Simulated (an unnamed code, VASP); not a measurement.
# InCl in two plane-wave programs

Wanted: the spread between two codes on one cell, functional and k mesh.

Program: the unnamed code. Level of theory: plane waves, with VASP 6.6.1 beside it; single point at LDA. Results are calculated unless marked as measured.

### 1. The starting structure

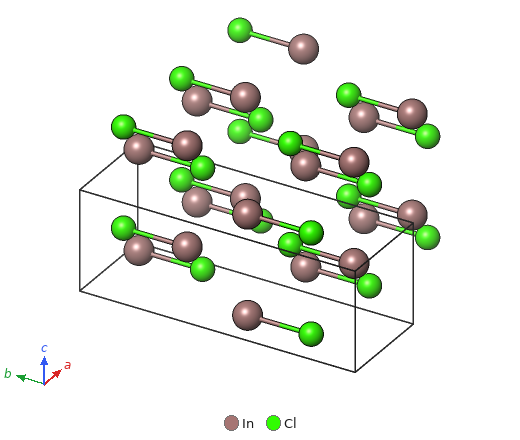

The cell as given, from a free direction (indium brown, chlorine green). 2×1×2 cells are drawn. This picture shows the conventional cell, with its axes. Some periodic images of atoms are drawn too.

### 2. The unnamed code: single point, LDA

The unnamed code runs on its default PAW (the set named soft_2) files.

A single point gives forces, pressure and levels at one fixed geometry, so differences don't come from the geometry; what else differs is listed under the comparison.

File input.yaml:

```yaml
crystal:
  lattice:
    - [2.1634359869, -6.1076366535, 0.0]
    - [2.1634359869, 6.1076366535, 0.0]
    - [0.0, 0.0, 4.43369647]
  atoms:
    - { symbol: In, position: [0.60969874, 0.39030126, 0.25] }
    - { symbol: In, position: [0.39030126, 0.60969874, 0.75] }
    - { symbol: Cl, position: [0.1595731, 0.8404269, 0.75] }
    - { symbol: Cl, position: [0.8404269, 0.1595731, 0.25] }
hamiltonian:
  xc: lda
  pseudopotentials: { kind: paw }
kpoints:
  mp_grid: { grid: [5, 5, 4] }
scf:
  occupations: { method: gaussian, width: 0.01 }
  n_extra_bands: 5
output:
  forces: true
  stress: true
  eigenvalues: true
```

Launch:

```sh
dft run input.yaml --threads 2 --pin off --max-ram 4608MiB --backend cpu --events-out ev --progress --plain --runs-dir out
```

Numbers of over 12 decimals in the logs are rounded to 6 here.

Log:

```text
scf.n_extra_bands = 5 over 20 filled bands (N_el = 40.0): the run solves 25 bands
Engine: dft, aarch64-unknown-linux-gnu
Pseudopotentials: kind: paw
Pseudopotential: In, paw, valence charge 13, recommended cutoff 420 eV (normal), In.paw
Pseudopotential: Cl, paw, valence charge 7, recommended cutoff 420 eV (normal), Cl.paw
Functional definition: SPW92
  exchange = slater_x
  correlation = pw_c
Crystal: 4 atoms, lattice volume = 117.169 Å³
Basis set: ecut = 420 eV, 2269 PW (Γ)
Bands: 25, of which v1, the nominal top of the filled ones, is band 20 counted from 1 (19 counted from 0)
Symmetry: 8 space group operations
Space group: Cmcm (ITA 63), of the structure as read, at distance tolerance 4.9e-5 Å
k-points: 27 of 100
Non-local potential: In, projectors of the file, l = 0: 2, l = 1: 2, l = 2: 2, l = 3: 2
Non-local potential: Cl, projectors of the file, l = 0: 2, l = 1: 2, l = 2: 2
PAW form: soft (Blöchl's): semilocal exchange-correlation on the pseudo side does not see the compensation charge
PAW frozen core: In, regenerated for the run's functional, and the local potential with it (the file was generated under x = pbe(κ = 0.804, μ = 0.219515), c = pbe(β = 0.066725))
PAW frozen core: Cl, regenerated for the run's functional, and the local potential with it (the file was generated under x = pbe(κ = 0.804, μ = 0.219515), c = pbe(β = 0.066725))
PAW one-centre angular grid: In, 590 points (default); XC on 64 Gauss nodes
PAW one-centre angular grid: Cl, 110 points (default); XC on 64 Gauss nodes
Initial density: superposition of atomic densities (neutral atoms: chi_scale 0, normalization atom), corrected by the library's trained network
Initial wavefunctions: pseudopotential atomic-orbital guess
Functional: x = slater, c = lda
SCF iter   1: F=—  HF=-13005.420884 eV  |F-HF|=—  |Δ(HF+E_count)|=         —  Δρ=6.88e-3  dr2=6.54e-2  ethr=1.77e-3  ⟨swp⟩=7.1  Hψ=3114  notcnv=0
preconditioner: auto → Resta (q_TF=auto, 2.281 Å⁻¹)  ε∞=3.7  [insulator: Δε(μ)=1.304 eV  Ē_g=13.125 eV  σ=0.010 eV  W_gap=1.00  n_scr=26 (ndim 8)  ℏωp=21.7 eV  f_vac=0.019  D(μ)=0.00/eV (n_scr^D=0)  ε∞_Penn≈3.7]
SCF iter   2: F=—  HF=-13005.397539 eV  |F-HF|=—  |Δ(HF+E_count)|=   2.33e-2  Δρ=2.91e-3  dr2=9.27e-3  ethr=1.64e-4  ⟨swp⟩=2.8  Hψ=1359  notcnv=0  defer=27
SCF iter   3: F=—  HF=-13005.394533 eV  |F-HF|=—  |Δ(HF+E_count)|=   3.01e-3  Δρ=7.35e-4  dr2=5.74e-4  ethr=2.32e-5  ⟨swp⟩=2.6  Hψ=1236  notcnv=0  defer=27
SCF iter   4: F=—  HF=-13005.394399 eV  |F-HF|=—  |Δ(HF+E_count)|=   1.34e-4  Δρ=1.89e-4  dr2=5.12e-5  ethr=1.43e-6  ⟨swp⟩=3.0  Hψ=1170  notcnv=0  defer=27
SCF iter   5: F=—  HF=-13005.394394 eV  |F-HF|=—  |Δ(HF+E_count)|=   5.07e-6  Δρ=4.90e-5  dr2=3.59e-6  ethr=1.28e-7  ⟨swp⟩=2.9  Hψ=1187  notcnv=0  defer=27
SCF iter   6: F=—  HF=-13005.394395 eV  |F-HF|=—  |Δ(HF+E_count)|=   1.07e-6  Δρ=9.99e-6  dr2=1.43e-7  ethr=8.98e-9  ⟨swp⟩=2.7  Hψ=1157  notcnv=0  defer=27
SCF iter   7: F=-13005.394395 eV  HF=-13005.394395 eV  |F-HF|=4.92e-9  |Δ(HF+E_count)|=   8.82e-9  Δρ=2.76e-6  dr2=9.72e-9  ethr=2.50e-10  ⟨swp⟩=8.6  Hψ=2726  notcnv=0
SCF 1 converged in 7 iterations: F = -13005.394395 eV  dr2 = 9.72e-9
  greatest PAW one-centre occupation: 0.984 electrons in one spin orbital (limit 2), on the In atom at site 1 (counted from 0), in its partial waves of l = 2
SCF converged after 7 iterations
Free energy (F): -13005.394395 eV
Harris-Foulkes:  -13005.394395 eV  (|F-HF|=4.92e-9)
Internal energy: -13005.394395 eV  (E = F + TS)
E sigma→0 (E₀):  -13005.394395 eV
Fermi energy:    5.420775 eV
--- Per-component energies (eV) ---
  E_band       = -189.826483
  E_kinetic    = 798.512124
  E_local      = -3054.039620  (includes V_loc(G=0)·N_el)
  E_nonlocal   = 799.016875
  E_hartree    = 1147.996758
  E_xc         = -638.383877
  E_vxc        = -443.559516  (∫ρ·V_xc dr)
  E_paw        = -9270.680343  (= ΣΔE_a)
  E_vpaw       = -585.753599  (= ΣTr[D̂ρ^β])
  E_aug_tail   = 0.000250  (compensation charges beyond the density's cutoff)
  E_ewald      = -2788.766618
  E_core_change = 0.950056  (= ΣΔE_core)
  E_smearing   = -0.000000  (= −TS)
  E_closure    = 0.000000  (closes the sum)
  Σ components = -13005.394395   (vs F -13005.394395, Δ=0.00e0)
--- Forces (eV/Å), atoms counted from 1 ---
  atom   1  In    -0.00000000    -0.15675453     0.00000000
  atom   2  In     0.00000000     0.15675453     0.00000000
  atom   3  Cl    -0.00000000     0.02308223     0.00000000
  atom   4  Cl     0.00000000    -0.02308223     0.00000000
  max |Σ_I F_I| component: 3.12e-17 eV/Å
--- Stress (GPa, compression-positive) ---
       -2.691723      -0.000000       0.000000
       -0.000000      -2.431598      -0.000000
        0.000000      -0.000000      -2.798522
  P = ⅓ Tr σ = -2.6406 GPa (-26.406 kbar)
--- Band table (eV; the first three rows and the last of 27) ---
  k-point 0: bands = [... 16 lower, 1.5287, 2.0922, 2.1711, 3.9445, 8.3620, 9.0828, 9.1216, 9.7803, ... 1 higher]
  k-point 1: bands = [... 16 lower, 1.7266, 2.1577, 2.8827, 4.0369, 7.4530, 8.6810, 8.8259, 8.8465, ... 1 higher]
  k-point 2: bands = [... 16 lower, 2.0813, 2.0813, 3.7976, 3.7976, 7.1262, 7.1262, 8.6786, 8.6786, ... 1 higher]
  k-point 26: bands = [... 16 lower, 2.0793, 2.0793, 3.8432, 3.8432, 6.7250, 6.7250, 8.9677, 8.9677, ... 1 higher]
```

It took 3 s on 2 threads of Arm Neoverse V2, shared host; peak memory 0.38 GiB.

The run ends at a pressure of -2.64 GPa, with forces up to 0.16 eV/Å.

### 3. VASP: single point, LDA

The same cell, functional (in two slightly different forms), mesh and smearing now go to VASP, with its own data sets and cutoff.

Lines of VASP's logs that name or quote its potential files are left out.

File INCAR:

```
SYSTEM = InCl
PREC = Accurate
ENCUT = 400
EDIFF = 1E-07
NELM = 100
ISMEAR = 0
SIGMA = 0.01
LREAL = .FALSE.
ALGO = Normal
GGA = CA
NBANDS = 26
LORBIT = 11
LWAVE = .FALSE.
LCHARG = .FALSE.
KPAR = 2
```

File POSCAR:

```
InCl
1.0
    2.1634359869     -6.1076366535      0.0000000000
    2.1634359869      6.1076366535      0.0000000000
    0.0000000000      0.0000000000      4.4336964700
In Cl
2 2
Direct
    0.6096987400      0.3903012600      0.2500000000
    0.3903012600      0.6096987400      0.7500000000
    0.1595731000      0.8404269000      0.7500000000
    0.8404269000      0.1595731000      0.2500000000
```

File KPOINTS:

```
Automatic mesh
0
Gamma
5 5 4
0 0 0
```

PAW data sets: In_d and Cl (PBE family, release 64).

Launch:

```sh
mpirun -np 2 vasp_std
```

Log:

```text
[banner, memory and clock lines left out]
running    2 mpi-ranks, on    1 nodes
 distrk:  each k-point on    1 cores,    2 groups
 distr:  one band on    1 cores,    1 groups

 POSCAR found type information on POSCAR InCl
 POSCAR found :  2 types and       4 ions
|                                                                             |
|               ----> ADVICE to this user running VASP <----                  |
|                                                                             |
|     You enforced a specific xc type in the INCAR file but a different       |
|     [... a line on the potential file left out ...]
|     I HOPE YOU KNOW WHAT YOU ARE DOING!                                     |
|                                                                             |

 LDA part: xc-table for (Slater(with rela. corr.)+CA(PZ))
 , standard interpolation
 POSCAR, INCAR and KPOINTS ok, starting setup
 FFT: planning ... GRIDC
 FFT: planning ... GRID_SOFT
 FFT: planning ... GRID
 WAVECAR not read
 entering main loop
       N       E                     dE             d eps       ncg     rms          rms(c)
DAV:   1     0.346385892358E+03    0.34639E+03   -0.16493E+04  1420   0.145E+03
DAV:   2     0.334841680188E+02   -0.31290E+03   -0.30591E+03  1454   0.367E+02
DAV:   3    -0.124408522882E+02   -0.45925E+02   -0.45114E+02  1862   0.150E+02
DAV:   4    -0.144302939112E+02   -0.19894E+01   -0.19831E+01  1692   0.333E+01
DAV:   5    -0.144983929277E+02   -0.68099E-01   -0.68079E-01  1928   0.584E+00    0.603E+00
DAV:   6    -0.140730754761E+02    0.42532E+00   -0.93152E-01  2152   0.877E+00    0.326E+00
DAV:   7    -0.140563325975E+02    0.16743E-01   -0.26989E-01  1748   0.367E+00    0.121E+00
DAV:   8    -0.140540344281E+02    0.22982E-02   -0.27892E-02  1994   0.139E+00    0.525E-01
DAV:   9    -0.140536493602E+02    0.38507E-03   -0.27304E-03  1880   0.457E-01    0.145E-01
DAV:  10    -0.140537263263E+02   -0.76966E-04   -0.51389E-04  1952   0.130E-01    0.126E-01
DAV:  11    -0.140537350690E+02   -0.87428E-05   -0.39182E-05  1868   0.762E-02    0.187E-02
DAV:  12    -0.140537337501E+02    0.13189E-05   -0.17055E-05  2010   0.280E-02    0.110E-02
DAV:  13    -0.140537337857E+02   -0.35529E-07   -0.21240E-06  1702   0.119E-02    0.785E-03
DAV:  14    -0.140537337627E+02    0.22964E-07   -0.26052E-07  1212   0.356E-03
   1 F= -.14053734E+02 E0= -.14053734E+02  d E =-.139435E-55
```

Parts of OUTCAR (step 3):

```text
ion  position               nearest neighbor table
   1  0.610  0.390  0.250-   4 2.82   3 3.16   3 3.16   3 3.16   3 3.16   2 3.48   2 3.48
   2  0.390  0.610  0.750-   3 2.82   4 3.16   4 3.16   4 3.16   4 3.16   1 3.48   1 3.48
   3  0.160  0.840  0.750-   2 2.82   1 3.16   1 3.16   1 3.16   1 3.16
   4  0.840  0.160  0.250-   1 2.82   2 3.16   2 3.16   2 3.16   2 3.16

  LATTYP: Found a base centered orthorhombic cell.
 ALAT       =     4.3268719738
 B/A-ratio  =     2.8231187289
 C/A-ratio  =     1.0246886196

 Subroutine GETGRP returns: Found  8 space group operations
 (whereof  4 operations were pure point group operations)

The static configuration has the point symmetry C_2h.
 The point group associated with its full space group is D_2h.

 Found     27 irreducible k-points:

   k-points           NKPTS =     27   k-points in BZ     NKDIM =     27   number of bands    NBANDS=     26

   dimension x,y,z NGX =    42 NGY =   42 NGZ =   30
   dimension x,y,z NGXF=    84 NGYF=   84 NGZF=   60

   ENCUT  =  400.0 eV  29.40 Ry    5.42 a.u.  10.57 10.57  7.23*2*pi/ulx,y,z

   NELECT =      40.0000    total number of electrons

 k-points in reciprocal lattice and weights: Automatic mesh
   0.00000000  0.00000000  0.00000000       0.010
   0.20000000  0.00000000  0.00000000       0.040
   0.40000000 -0.00000000  0.00000000       0.040
   0.20000000  0.20000000  0.00000000       0.020
   0.40000000  0.20000000  0.00000000       0.040
  -0.40000000  0.20000000  0.00000000       0.040
  -0.20000000  0.20000000  0.00000000       0.020
   0.40000000  0.40000000  0.00000000       0.020
  -0.40000000  0.40000000  0.00000000       0.020
[...]
0.40000000  0.40000000  0.50000000       0.020
  -0.40000000  0.40000000  0.50000000       0.020

 average (electrostatic) potential at core
       1 -97.0471       2 -97.0471       3 -92.2154       4 -92.2154

 E-fermi :   3.1482

 k-point     1 :       0.0000    0.0000    0.0000
  band No.  band energies     occupation
    ...
     16      -0.4693      2.00000
     17      -0.2066      2.00000
     18       0.3591      2.00000
     19       0.4380      2.00000
     20       2.2332      2.00000
     21       6.6369      0.00000
     22       7.3613      0.00000
     23       7.3995      0.00000
     24       8.0693      0.00000
     25       9.1738      0.00000
    ...

 k-point     2 :       0.2000    0.0000    0.0000
  band No.  band energies     occupation
    ...
     16      -0.2910      2.00000
     17       0.1149      2.00000
     18       0.4567      2.00000
     19       1.0804      2.00000
     20       2.4018      2.00000
     21       5.4638      0.00000
     22       6.9569      0.00000
     23       7.3774      0.00000
     24       7.5828      0.00000
     25       8.5140      0.00000
    ...

 k-point     3 :       0.4000   -0.0000    0.0000
  band No.  band energies     occupation
    ...
     16       0.1054      2.00000
     17       0.2580      2.00000
     18       0.4066      2.00000
     19       1.6167      2.00000
     20       2.9321      2.00000
     21       4.7387      0.00000
     22       5.9033      0.00000
     23       6.1880      0.00000
     24       6.8368      0.00000
     25       7.8230      0.00000
    ...

  Total       -1.9528277     -1.7509419     -2.0366563      0.0000000      0.0000000      0.0000000
  in kB      -26.7030777    -23.9424789    -27.8493540      0.0000000      0.0000000      0.0000000
  external PRESSURE =     -26.1649702 kB  Pullay stress =       0.0000000 kB

  energy-cutoff  :      400.00
  volume of cell :      117.17
      direct lattice vectors                 reciprocal lattice vectors
     2.163435987 -6.107636654  0.000000000     0.231113841 -0.081864726  0.000000000
     2.163435987  6.107636654  0.000000000     0.231113841  0.081864726  0.000000000
     0.000000000  0.000000000  4.433696470     0.000000000  0.000000000  0.225545435

 POSITION                                       TOTAL-FORCE (eV/Angst)
 -----------------------------------------------------------------------------------
      2.16344     -1.34000      1.10842         0.000000     -0.138974     -0.000000
      2.16344      1.34000      3.32527         0.000000      0.138974      0.000000
      2.16344      4.15841      3.32527         0.000000      0.028019      0.000000
      2.16344     -4.15841      1.10842         0.000000     -0.028019      0.000000
 -----------------------------------------------------------------------------------
    total drift:                                0.000000      0.000000      0.000000

  FREE ENERGIE OF THE ION-ELECTRON SYSTEM (eV)
  ---------------------------------------------------
  free  energy   TOTEN  =       -14.0537337627 eV

  energy  without entropy=      -14.0537337627  energy(sigma->0) =      -14.05373376

 total charge
# of ion       s       p       d       tot
------------------------------------------
    1        1.156   0.204   9.857  11.218
    2        1.156   0.204   9.857  11.218
    3        1.590   3.429   0.000   5.019
    4        1.590   3.429   0.000   5.019
--------------------------------------------------
tot          5.493   7.267  19.714  32.474

[... 3 further parts left out ...]
```

The run ends at a pressure of -2.62 GPa, with forces up to 0.14 eV/Å.

### 4. Comparison

Known differences besides the PAW data sets themselves: the two LDA forms differ slightly; the cutoff is 420 eV in the unnamed code and 400 eV in VASP; the unnamed code makes its cores anew for this functional, VASP keeps those of its PBE data sets. Total energies have different zeros and are not compared.

Both answers:

| quantity | unnamed code | VASP | difference |
| --- | --- | --- | --- |
| pressure (GPa) | -2.64 | -2.62 | -0.02 |
| gap on the k mesh (eV) | 1.359 | 1.333 | +0.026 |

Forces (eV/Å; atoms numbered as in POSCAR):

| atom | unnamed code x, y, z | VASP x, y, z |
| --- | --- | --- |
| In1 | 0.000, -0.157, 0.000 | 0.000, -0.139, 0.000 |
| In2 | 0.000, 0.157, 0.000 | 0.000, 0.139, 0.000 |
| Cl3 | 0.000, 0.023, 0.000 | 0.000, 0.028, 0.000 |
| Cl4 | 0.000, -0.023, 0.000 | 0.000, -0.028, 0.000 |

The forces differ by 7.5 meV/Å r.m.s., which is 13.0 % of the r.m.s. force of 0.06 eV/Å (both taken over all components). The unnamed code's pressure holds a Pulay correction of 0.01 GPa; VASP's holds none.

### 5. What moves the difference

An all-electron run, which needs no data sets, serves as referee.

| run | r.m.s. force difference (meV/Å) |
| --- | --- |
| as above | 7.5 |
| unnamed code's all-electron LAPW method | 7.3 |

The further unnamed-code run took 17 s on 2 threads of Arm Neoverse V2, shared host.

### 6. What came out

* r.m.s. force difference (single point, LDA): 7.5 meV/Å

The r.m.s. force difference is 7.5 meV/Å (single point, LDA), within the 12 meV/Å picked in this series as the mark of a large difference. For single point, LDA: no further run halves the r.m.s. force difference; only the unnamed code's side was varied. The all-electron run, which needs no data set, lies 7.3 meV/Å from VASP, against 7.5 for the unnamed code's PAW result. Differences of this kind measure data sets and numerical settings, not the functional's error against experiment.

[Lines on the potential files, build, host, timing and source positions are cut from VASP's logs without a mark.]

[Logs are printed without paths, hosts, clocks, repeated set-up lines and the standing remarks that a program may print on its own settings, such as how far it seeks lower states.]

[Hosts, paths, dates, database ids (printed as entryN), source tags and the programs' standing remarks are cut or masked in the printed files.]
